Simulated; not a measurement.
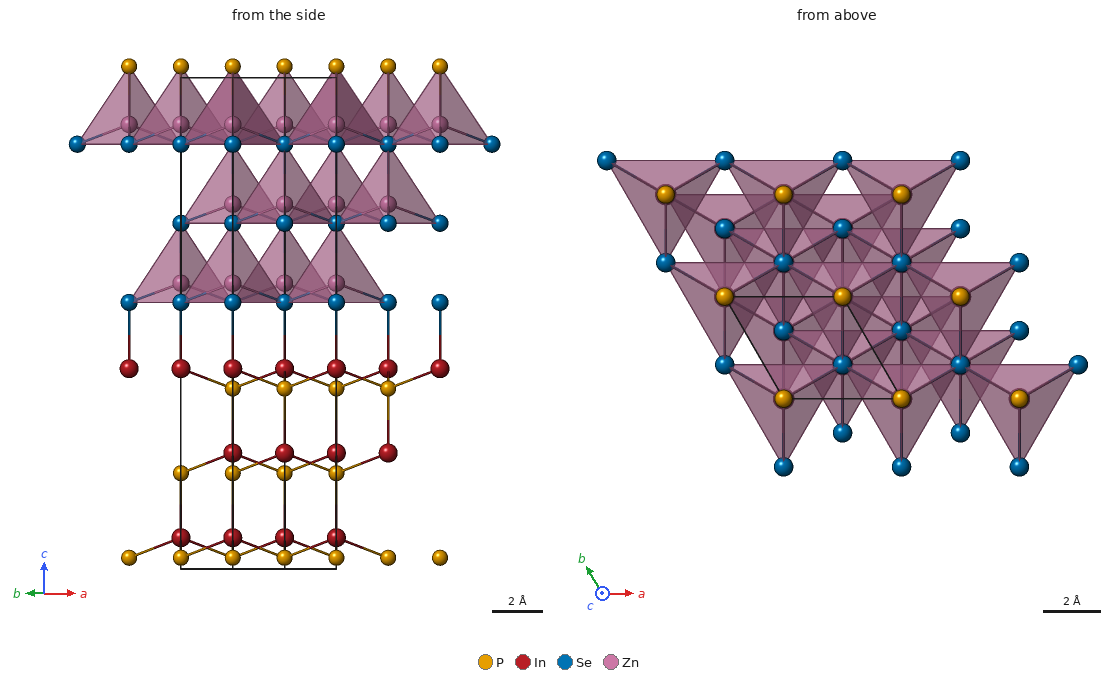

A polyhedral picture of a periodic stack of two materials, seen from the side and from above; the box is the simulation cell in a reduced setting, and 2×2 cells are drawn in the plane (a layer on the cell's face shows at both ends).

**State the materials and surface orientations.**

InP (1 1 1) (F-43m, 6 atoms) and ZnSe (1 1 1) (F-43m, 6 atoms).

**Give the in-plane cell and the period of the stack.**

The in-plane vectors are 4.16 and 4.16 Å long, those of InP, to which ZnSe is strained; the stack repeats after 19.7 Å.

The atoms and the stacking vector were relaxed with the program, DFT PBEsol, scalar-relativistic, plane waves, PAW, the in-plane cell held. The two parents, named as they started, are listed structures, not always the stable forms, and thin layers can change their stacking on relaxation.

Timing: the PBEsol cell relaxation behind this (12 atoms in its input) took 19 min of wall time on one thread (processor not recorded). The program was a development build.
